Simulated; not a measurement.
**C4H10: inputs that go wrong**

3 inputs were typed for C4H10. Each is run as it stands; the log then has to tell whether the result can be used.

Method: the settings change from run to run; program: unnamed code, Gaussian basis.

### 1 The geometry

An earlier PBE0-D4 in a triple-zeta def2 set relaxation fixed the geometry.

14 atoms, charge 0, spin multiplicity 1.

Atoms are counted from 1 here; the program's logs count them from 0.

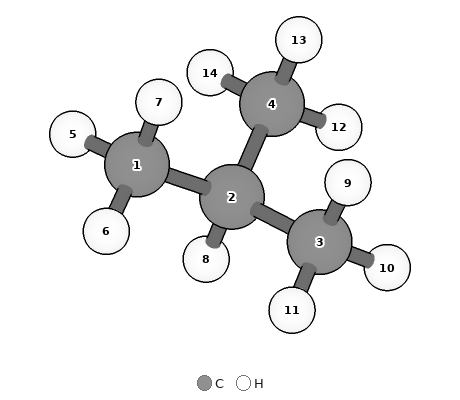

The structure; carbon grey, hydrogen white; atoms are numbered from 1 in the order of the file.

### 2 Input 1

The input, in.yaml:

```yaml
crystal:
  periodic: [false, false, false]
  atoms:
    - {symbol: C, position_ang: [-0.528345, 1.079996, -0.808996]}
    - {symbol: C, position_ang: [-0.330692, -0.011523, 0.232498]}
    - {symbol: C, position_ang: [0.860285, 0.298680, 1.127241]}
    - {symbol: C, position_ang: [-0.175161, -1.373191, -0.428478]}
    - {symbol: H, position_ang: [-1.400376, 0.879293, -1.436923]}
    - {symbol: H, position_ang: [-0.668738, 2.057760, -0.340723]}
    - {symbol: H, position_ang: [0.345142, 1.148601, -1.465745]}
    - {symbol: H, position_ang: [-1.228375, -0.042865, 0.863654]}
    - {symbol: H, position_ang: [1.783179, 0.340762, 0.539444]}
    - {symbol: H, position_ang: [0.991682, -0.466876, 1.896443]}
    - {symbol: H, position_ang: [0.742305, 1.262825, 1.628754]}
    - {symbol: H, position_ang: [-0.062142, -2.166959, 0.314602]}
    - {symbol: Xx, position_ang: [0.711568, -1.390691, -1.070673]}
    - {symbol: H, position_ang: [-1.040332, -1.615810, -1.051078]}
basis:
  gaussian: {orbitals: cc-pVDZ}
total_charge: 1
magnetization: {spin_polarized: true, initial_magnetization: 1}
hamiltonian: {xc: {name: B3LYP5}}
```

Launch:

```sh
$ dft run in.yaml --threads 4 --pin off --events-out ev --progress --plain --max-ram 10444MiB
```

Standard output:

```text
Error: YAML parse error: error: line 16 column 16: `Xx` is not an element symbol (H … Og, case-exact)
  --> <input>:16:16
   |
14 |     - {symbol: H, position_ang: [0.742305, 1.262825, 1.628754]}
15 |     - {symbol: H, position_ang: [-0.062142, -2.166959, 0.314602]}
16 |     - {symbol: Xx, position_ang: [0.711568, -1.390691, -1.070673]}
   |                ^ `Xx` is not an element symbol (H … Og, case-exact)
17 |     - {symbol: H, position_ang: [-1.040332, -1.615810, -1.051078]}
18 | basis:
   |
```

Wall time 0.05 s (4 threads of Intel Xeon 6975P-C, shared host).

Diagnosis: Refused before any calculation. An element symbol is wrong. It also asks for charge 1 and multiplicity 2, another species or state than the molecule above. Fix: correct the symbol, and set charge and spin to those of the species named.

### 3 Input 2

The input, in.yaml:

```yaml
crystal:
  periodic: [false, false, false]
  atoms:
    - {symbol: C, position_ang: [-0.498793, 1.072301, -0.828942]}
    - {symbol: C, position_ang: [-0.319972, -0.019637, 0.220248]}
    - {symbol: C, position_ang: [0.783664, 0.274111, 1.102079]}
    - {symbol: C, position_ang: [-0.186926, -1.415096, -0.432352]}
    - {symbol: H, position_ang: [-1.424948, 0.854224, -1.441966]}
    - {symbol: H, position_ang: [-0.686731, 2.021387, -0.372767]}
    - {symbol: H, position_ang: [0.356652, 1.183533, -1.463985]}
    - {symbol: H, position_ang: [-1.221856, -0.041021, 0.835183]}
    - {symbol: H, position_ang: [1.805782, 0.334692, 0.555161]}
    - {symbol: H, position_ang: [0.954663, -0.485904, 1.889516]}
    - {symbol: H, position_ang: [0.730823, 1.210895, 1.652811]}
    - {symbol: H, position_ang: [-0.074579, -2.150547, 0.313153]}
    - {symbol: H, position_ang: [0.722140, -1.406711, -1.086279]}
    - {symbol: H, position_ang: [-1.046153, -1.583076, -1.081498]}
basis:
  gaussian: {orbitals: "6-311G**"}
hamiltonian: {xc: {name: SVWN5}, pseudopotentials: {relativity: scalar}}
output: {forces: true}
```

Launched as before.

Standard output:

```text
Error: <dir> can't be read: No such file or directory (os error 2)
```

It took 0.05 s on 4 threads of Intel Xeon 6975P-C, shared host.

What is wrong: The run ended at the input check. The line that matters: «<dir> can't be read: No such file or directory (os error 2)» The basis set isn't in the library under that name. What to do: name a listed orbital basis. Its coordinates are also moved off the relaxed structure.

### 4 Input 3

The input, in.yaml:

```yaml
crystal:
  periodic: [false, false, false]
  atoms:
    - {symbol: C, position_ang: [-0.528345, 1.079996, -0.808996]}
    - {symbol: C, position_ang: [-0.330692, -0.011523, 0.232498]}
    - {symbol: C, position_ang: [-0.125161, -1.073191, -0.128478]}
    - {symbol: C, position_ang: [-0.175161, -1.373191, -0.428478]}
    - {symbol: H, position_ang: [-1.400376, 0.879293, -1.436923]}
    - {symbol: H, position_ang: [-0.668738, 2.057760, -0.340723]}
    - {symbol: H, position_ang: [0.345142, 1.148601, -1.465745]}
    - {symbol: H, position_ang: [-1.228375, -0.042865, 0.863654]}
    - {symbol: H, position_ang: [1.783179, 0.340762, 0.539444]}
    - {symbol: H, position_ang: [0.991682, -0.466876, 1.896443]}
    - {symbol: H, position_ang: [0.742305, 1.262825, 1.628754]}
    - {symbol: H, position_ang: [-0.062142, -2.166959, 0.314602]}
    - {symbol: H, position_ang: [0.711568, -1.390691, -1.070673]}
    - {symbol: H, position_ang: [-1.040332, -1.615810, -1.051078]}
basis:
  gaussian: {orbitals: ANO-RCC-VTZP, point_charges: [{charge: -1.00, position_ang: [6.030, 0.708, -0.340]}]}
magnetization: {spin_polarized: true, initial_magnetization: 2}
hamiltonian: {xc: {name: CAM-B3LYP}, dispersion: d4}
output: {forces: true}
```

Launched as before.

Standard output:

```text
Functional definition: CAM-B3LYP
  name "CAM-B3LYP"
  cite "Yanai, Tew & Handy, Chem. Phys. Lett. 393, 51 (2004) doi:10.1016/j.cplett.2004.06.011"
  cite "Iikura, Tsuneda, Yanai & Hirao, J. Chem. Phys. 115, 3540 (2001) doi:10.1063/1.1383587"
  cite "Becke, Phys. Rev. A 38, 3098 (1988) doi:10.1103/PhysRevA.38.3098"
  cite "Lee, Yang & Parr, Phys. Rev. B 37, 785 (1988) doi:10.1103/PhysRevB.37.785"
  cite "Vosko, Wilk & Nusair, Can. J. Phys. 58, 1200 (1980) doi:10.1139/p80-159"
  parameter alpha = 0.19
  parameter beta = 0.46
  parameter omega = 0.33/bohr
  parameter ac = 0.81
  # Exact exchange under (alpha + beta erf(omega r))/r, Becke's under what is left of 1/r.
  exchange = (1 - alpha - beta)*b88_x + beta*b88_x_sr(omega) + alpha*exact_x + beta*exact_x_lr(omega)
  correlation = (1 - ac)*vwn5_c + ac*lyp_c
1442 factors; their error is unknown
514 factors; integrals over basis functions are off by at most 1.1e-5 eV
mean field evaluation 1: about -4013.4203 eV, gradient 1.5e2 eV
mean field evaluation 2: about -3579.0292 eV, gradient 2.7e2 eV
mean field evaluation 4: about -4071.4234 eV, gradient 4.3e1 eV
mean field evaluation 8: about -4092.3841 eV, gradient 1.6e0 eV
mean field evaluation 16: about -4092.8014 eV, gradient 2.3e-1 eV
mean field evaluation 32: about -4092.8022 eV, gradient 2.2e-4 eV
mean field evaluation 64: about -4092.6939 eV, gradient 1.6e-1 eV
mean field evaluation 96: about -4092.9937 eV, gradient 2.9e-1 eV
mean field evaluation 128: about -4089.6522 eV, gradient 9.5e0 eV
a density is far from that of the atoms, so the factors are made again for it
1486 factors; integrals over basis functions are off by at most 9.7e-4 eV
514 factors; integrals over basis functions are off by at most 1.1e-5 eV
mean field -4093.02721283 eV, -150.4159757180 hartree, gradient 1.7e-5 eV, S^2 2.575878; 0 other end points of the search recorded, 0 dependent functions left out
the calculation of the forces begins
reference -4093.02737505 eV, -150.4159816796 hartree; 18, 16 occupied and 242, 244 virtual orbitals, 1486 factors
Total energy: -4093.25704943 eV, -150.4244220571 hartree
Relativity: scalar
Atom 0 at    -0.528345     1.079996    -0.808996 Å, force     1.205698    -0.205910    -0.102524 eV/Å
Atom 1 at    -0.330692    -0.011523     0.232498 Å, force    -6.084433    24.246290    10.536005 eV/Å
Atom 2 at    -0.125161    -1.073191    -0.128478 Å, force   117.872463   684.716347   689.430276 eV/Å
Atom 3 at    -0.175161    -1.373191    -0.428478 Å, force  -118.103034  -689.602670  -695.070542 eV/Å
Atom 4 at    -1.400376     0.879293    -1.436923 Å, force    -0.083998    -0.082987     0.081802 eV/Å
Atom 5 at    -0.668738     2.057760    -0.340723 Å, force     0.103725    -0.332928     0.057762 eV/Å
Atom 6 at     0.345142     1.148601    -1.465745 Å, force    -0.129652     0.103474     0.146673 eV/Å
Atom 7 at    -1.228375    -0.042865     0.863654 Å, force     0.129483    -0.178439    -0.006483 eV/Å
Atom 8 at     1.783179     0.340762     0.539444 Å, force     0.465102    -1.084032     0.146493 eV/Å
Atom 9 at     0.991682    -0.466876     1.896443 Å, force     0.299378     0.832923    -0.803730 eV/Å
Atom 10 at     0.742305     1.262825     1.628754 Å, force    -0.136541    -0.024381     0.919310 eV/Å
Atom 11 at    -0.062142    -2.166959     0.314602 Å, force     1.279421   -11.435308     8.981900 eV/Å
Atom 12 at     0.711568    -1.390691    -1.070673 Å, force     8.655929    -2.164188    -8.802117 eV/Å
Atom 13 at    -1.040332    -1.615810    -1.051078 Å, force    -5.480569    -4.806487    -5.507710 eV/Å
Dipole moment:    -0.147167     0.281060    -0.113505 e Å
```

Wall time 58 s (4 threads of Intel Xeon 6975P-C, shared host); peak memory 1.9 GiB.

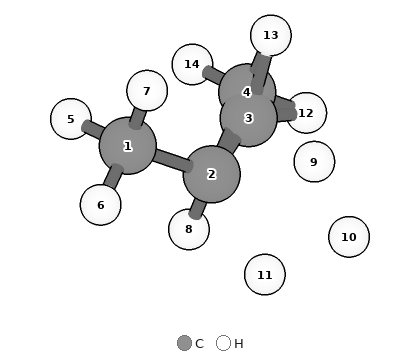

The geometry of this input.

**Diagnosis.** The run converged, but a converged run isn't a right one. One atom was put on top of another. The shortest distance is 0.43 Å (C3–C4), against 1.09 Å in the relaxed molecule. It also asks for charge 0 and multiplicity 3, another species or state than the molecule above. Its energy is no property of the relaxed molecule. Cure: restore the atom's position, and remove the point charge, and set charge and spin to those of the species named.

### 5 Summary

```tsv
input	level	ended	cause	time
1	B3LYP5/cc-pVDZ	refused	an element symbol is wrong	0.05 s
2	SVWN5/6-311G**	refused	the basis set isn't in the library under that name	0.05 s
3	CAM-B3LYP/ANO-RCC-VTZP	converged	one atom was put on top of another	58 s
```

**Reading.** 2 refused, 1 converged. A refusal costs next to no computing time. The dangerous case is the input that converges on a wrong geometry, charge, spin, basis or grid: often only a look at the input shows it.
